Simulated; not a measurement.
# Functionals, potentials and the resistivity of SrBi3 (Pm-3m)

Aim: compare λ and ρ(T) of SrBi3 (Pm-3m) across functionals, potentials and cells.

Main program and level: unnamed code; DFT PBEsol, scalar-relativistic, plane waves, PAW, in the first sound run; inputs show where later runs differ.

The experiments to compare with:

For SrBi3 (single crystal grown from Bi self-flux), “Spin-orbit coupling enhanced superconductivity in Bi-rich compounds ABi3 (A=Sr and Ba)” (2015, arxiv:1510.05719) gives, by heat capacity: Sommerfeld coefficient γ (electronic specific heat coefficient from fit of Cp/T) 10.249 mJ/(mol K²).

### 1. The starting structure

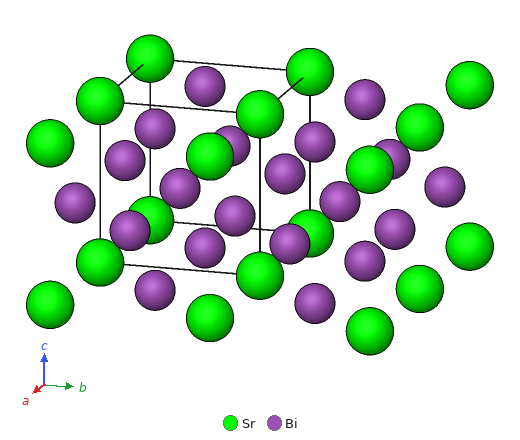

The cell as given, slightly off an axis (strontium green, bismuth purple). 2×2×1 cells are drawn. Some periodic images of atoms are drawn too.

Coordinates:

```cif
data_structure
_symmetry_space_group_name_H-M 'Pm-3m'
_symmetry_Int_Tables_number 221
_cell_length_a 5.0522
_cell_length_b 5.0522
_cell_length_c 5.0522
_cell_angle_alpha 90.000
_cell_angle_beta 90.000
_cell_angle_gamma 90.000
_cell_volume 128.96
loop_
_atom_site_label
_atom_site_type_symbol
_atom_site_symmetry_multiplicity
_atom_site_Wyckoff_symbol
_atom_site_fract_x
_atom_site_fract_y
_atom_site_fract_z
_atom_site_occupancy
Sr1 Sr 1 a 0.00000 0.00000 0.00000 1
Bi1 Bi 3 c 0.50000 0.50000 0.00000 1
```

### 2. Relaxing cell and atoms

The structure is brought to rest under this functional.

input.yaml

```yaml
crystal:
  lattice:
    - [5.05221907, 0.0, 0.0]
    - [0.0, 5.05221907, 0.0]
    - [0.0, 0.0, 5.05221907]
  atoms:
    - { symbol: Sr, position: [0.0, 0.0, 0.0] }
    - { symbol: Bi, position: [0.5, 0.5, 0.0] }
    - { symbol: Bi, position: [0.5, 0.0, 0.5] }
    - { symbol: Bi, position: [0.0, 0.5, 0.5] }
kpoints:
  mp_grid: { grid: [6, 6, 6] }
hamiltonian:
  xc: pbesol
scf:
  occupations: { method: gaussian, width: 0.1 }
output:
  forces: true
  stress: true
  eigenvalues: true
relax:
  adjacent_minimum: "off"
  f_tol: 0.005
  max_steps: 80
  cell: { stress_tol: 0.05 }
```

Command:

```bash
dft run input.yaml --threads 8 --pin off --max-ram 16384MiB --backend cpu --events-out ev --progress --plain --runs-dir out
```

Numbers of over 12 decimals in the logs are rounded to 6 here.

The log of the run:

```text
[the first part of the log is left out]
  E_aug_tail   = -0.001385  (compensation charges beyond the density's cutoff)
  E_ewald      = -5070.281837
  E_core_change = 0.403604  (= ΣΔE_core)
  E_smearing   = -0.010351  (= −TS)
  E_closure    = 0.000000  (closes the sum)
  Σ components = -40220.221663   (vs F -40220.221663, Δ=0.00e0)
--- Forces (eV/Å), atoms counted from 1 ---
  atom   1  Sr     0.00000000     0.00000000    -0.00000000
  atom   2  Bi    -0.00000000    -0.00000000    -0.00000000
  atom   3  Bi     0.00000000    -0.00000000    -0.00000000
  atom   4  Bi     0.00000000    -0.00000000     0.00000000
  max |Σ_I F_I| component: 3.77e-29 eV/Å
--- Stress (GPa, compression-positive) ---
       -0.024768       0.000000      -0.000000
        0.000000      -0.024768       0.000000
       -0.000000       0.000000      -0.024768
  P = ⅓ Tr σ = -0.0248 GPa (-0.248 kbar)
--- Band table (eV; the first three rows and the last of 20) ---
  k-point 0: bands = ["-24.3482", "-11.6111", "-11.6111", "-11.6111", "-11.6047", "-11.5036", "-11.5036", "-11.4789", "-11.4789", "-11.4751", "-11.4751", "-11.4751", "-11.3949", "-11.3949", "-11.3949", "-11.3815", "-6.4385", "-6.4385", "-6.4385", "-1.6336", "1.6817", "1.6817", "7.6708", "7.6708", "7.6708", "11.5963", "11.5963", "11.5963", "12.6343", "13.2099", "13.2099", "13.8805", "13.8805"]
  k-point 1: bands = ["-24.3480", "-11.6096", "-11.5976", "-11.5976", "-11.5975", "-11.5033", "-11.4963", "-11.4854", "-11.4785", "-11.4767", "-11.4762", "-11.4762", "-11.4095", "-11.4095", "-11.3949", "-11.3882", "-6.4544", "-6.4344", "-6.4344", "-1.4759", "1.3726", "1.7107", "7.7764", "7.7764", "7.9473", "10.6678", "11.1177", "11.1177", "12.7405", "13.2566", "13.7336", "13.7336", "13.7781"]
  k-point 2: bands = ["-24.3475", "-11.6064", "-11.5795", "-11.5606", "-11.5606", "-11.5073", "-11.4975", "-11.4813", "-11.4799", "-11.4799", "-11.4799", "-11.4744", "-11.4473", "-11.4473", "-11.4056", "-11.3949", "-6.4855", "-6.4261", "-6.4261", "-1.0433", "0.6710", "1.7710", "8.0289", "8.0289", "8.6388", "9.7281", "10.4366", "10.4366", "11.4801", "13.1936", "13.1936", "14.0413", "14.2057"]
  k-point 19: bands = ["-24.3462", "-11.5649", "-11.5649", "-11.5649", "-11.5381", "-11.5381", "-11.5381", "-11.5296", "-11.4835", "-11.4835", "-11.4835", "-11.4573", "-11.4573", "-11.3942", "-11.3942", "-11.3942", "-6.4668", "-6.4668", "-6.4668", "0.5404", "0.5404", "0.5404", "5.9802", "7.3862", "7.3862", "7.3862", "12.5574", "14.6651", "14.6651", "14.6651", "14.7361", "14.7361", "15.1592"]
--- Relaxed structure (3 steps of the walk, 3 accepted, 1 SCFs on fresh bases) ---
  F+E_penalty+E_count = -40220.22166264 eV   max|allowed force component| = 3.132e-29 eV/Å   (the final SCF, on the basis selected at the relaxed cell)
  cell:  # Å, volume = 123.7754 Å³
    - [4.983618, 0, 0]
    - [0, 4.983618, 0]
    - [0, 0, 4.983618]
  atoms:
    - { symbol: Sr, position: [0, 0, 0] }
    - { symbol: Bi, position: [0.5, 0.5, 0] }
    - { symbol: Bi, position: [0.5, 0, 0.5] }
    - { symbol: Bi, position: [0, 0.5, 0.5] }
```

Run time: 2.8 s. Hardware: 8 threads of Arm Neoverse V2, shared host; peak memory 0.57 GiB.

Step by step:

```
step  energy less that of the first step (eV)  largest force component (eV/Å)  pressure (GPa)  volume (Å³)
   1                                   0.0000                          0.0000           -1.79       128.96
   2                                  -0.0303                          0.0000            0.37       122.77
   3                                  -0.0312                          0.0000           -0.03       123.78
   4                                  -0.0305                          0.0000           -0.02       123.78
```

The log counts 1 steps on a newly chosen plane-wave basis, not all of them marked here; energy and pressure can jump at such steps.

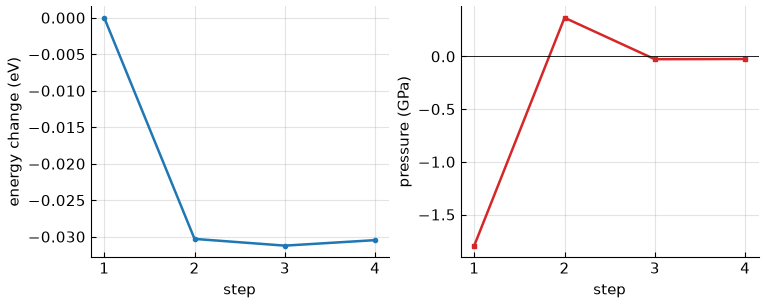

Energy and pressure along the relaxation.

```
conventional cell, symmetrised  before  after  change
                         a (Å)   5.052  4.984  -1.4 %
                         b (Å)   5.052  4.984  -1.4 %
                         c (Å)   5.052  4.984  -1.4 %
              volume (Å³/atom)   32.24  30.94  -4.0 %
```

The relaxed structure:

```cif
data_structure
_symmetry_space_group_name_H-M 'P 1'
_symmetry_Int_Tables_number 1
_cell_length_a 4.9836
_cell_length_b 4.9836
_cell_length_c 4.9836
_cell_angle_alpha 90.000
_cell_angle_beta 90.000
_cell_angle_gamma 90.000
_cell_volume 123.78
loop_
_atom_site_label
_atom_site_type_symbol
_atom_site_fract_x
_atom_site_fract_y
_atom_site_fract_z
_atom_site_occupancy
Sr1 Sr 0.00000 0.00000 0.00000 1
Bi2 Bi 0.50000 0.50000 0.00000 1
Bi3 Bi 0.50000 0.00000 0.50000 1
Bi4 Bi 0.00000 0.50000 0.50000 1
```

This step gave:

| Quantity | Value |
| --- | --- |
| pressure | -0.02477 GPa |
| volume per atom | 30.94 Å³ |
| metallic on mesh | yes |
| gap on the k-mesh | 0 eV |

The largest force is now zero by symmetry and the largest stress component 0.025 GPa.

### 3. Tight relaxation (LDA, PAW)

The cell is relaxed at this level, with tight thresholds.

This step: DFT LDA, scalar-relativistic, plane waves, PAW.

input.yaml

```yaml
crystal:
  lattice:
    - [4.9836177646, 0.0, 0.0]
    - [0.0, 4.9836177646, 0.0]
    - [0.0, 0.0, 4.9836177646]
  atoms:
    - { symbol: Sr, position: [0.0, 0.0, 0.0] }
    - { symbol: Bi, position: [0.5, 0.5, 0.0] }
    - { symbol: Bi, position: [0.5, 0.0, 0.5] }
    - { symbol: Bi, position: [0.0, 0.5, 0.5] }
kpoints:
  mp_grid: { grid: [6, 6, 6] }
hamiltonian:
  xc: lda
scf:
  occupations: { method: methfessel_paxton, width: 0.2 }
output:
  forces: true
  stress: true
  eigenvalues: true
relax:
  adjacent_minimum: "off"
  f_tol: 0.001
  max_steps: 60
  cell: { stress_tol: 0.01 }
```

The log of the run:

```text
[the first part of the log is left out]
  E_aug_tail   = -0.001582  (compensation charges beyond the density's cutoff)
  E_ewald      = -5124.922179
  E_core_change = 0.279481  (= ΣΔE_core)
  E_smearing   = 0.000104  (= −TS)
  E_closure    = -0.000000  (closes the sum)
  Σ components = -39704.000353   (vs F -39704.000353, Δ=0.00e0)
[...]
--- Stress (GPa, compression-positive) ---
        0.000688       0.000000      -0.000000
        0.000000       0.000688       0.000000
       -0.000000       0.000000       0.000688
  P = ⅓ Tr σ = 0.0007 GPa (0.007 kbar)
--- Band table (eV; the first three rows and the last of 20) ---
[...]
--- Relaxed structure (4 steps of the walk, 4 accepted, 1 SCFs on fresh bases) ---
[...]
cell:  # Å, volume = 119.8584 Å³
    - [4.930484, 0, 0]
    - [0, 4.930484, 0]
    - [0, 0, 4.930484]
  atoms:
    - { symbol: Sr, position: [0, 0, 0] }
    - { symbol: Bi, position: [0.500000, 0.500000, 0] }
    - { symbol: Bi, position: [0.500000, 0, 0.5] }
    - { symbol: Bi, position: [0, 0.500000, 0.5] }
```

Run time: 3.1 s. Hardware: 8 threads; peak memory 0.54 GiB; 21 s of CPU time.

The steps of the relaxation:

```
step  energy less that of the first step (eV)  largest force component (eV/Å)  pressure (GPa)  volume (Å³)
   1                                   0.0000                          0.0000           -1.54       123.78
   2                                  -0.0183                          0.0000            0.50       118.73
   3                                  -0.0199                          0.0000           -0.03       119.92
   4                                  -0.0199                          0.0000            0.00       119.86
   5                                  -0.0194                          0.0000            0.00       119.86
```

The log counts 1 steps on a newly chosen plane-wave basis, not all of them marked here; energy and pressure can jump at such steps.

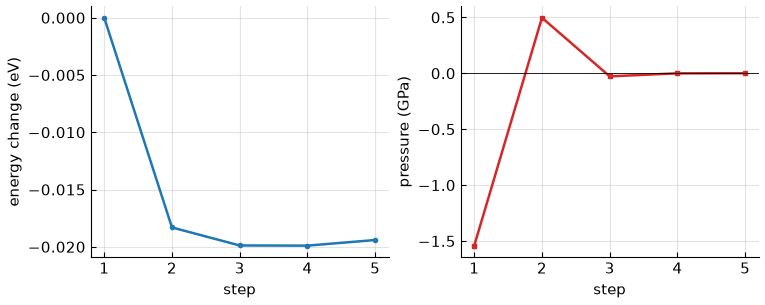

Energy and pressure along the relaxation.

```
conventional cell, symmetrised  before  after  change
                         a (Å)   4.984  4.930  -1.1 %
                         b (Å)   4.984  4.930  -1.1 %
                         c (Å)   4.984  4.930  -1.1 %
              volume (Å³/atom)   30.94  29.96  -3.2 %
```

Final coordinates:

```xyz
4
Lattice="4.9305 0.0000 0.0000 0.0000 4.9305 0.0000 0.0000 0.0000 4.9305" Properties=species:S:1:pos:R:3 pbc="T T T"
Sr    0.0000    0.0000    0.0000
Bi    2.4652    2.4652    0.0000
Bi    2.4652    0.0000    2.4652
Bi    0.0000    2.4652    2.4652
```

Numbers from this step:

```
pressure        : 6.88e-4 GPa
volume per atom : 29.96 Å³
```

The largest force is now zero by symmetry and the largest stress component 6.9e-4 GPa, small enough for phonons.

(Part 1 of 5 ends here.)

[Logs are printed without paths, hosts, clocks, repeated set-up lines and the standing remarks that a program may print on its own settings, such as how far it seeks lower states.]

[Hosts, paths, dates, database ids (printed as entryN), source tags and the programs' standing remarks are cut or masked in the printed files.]
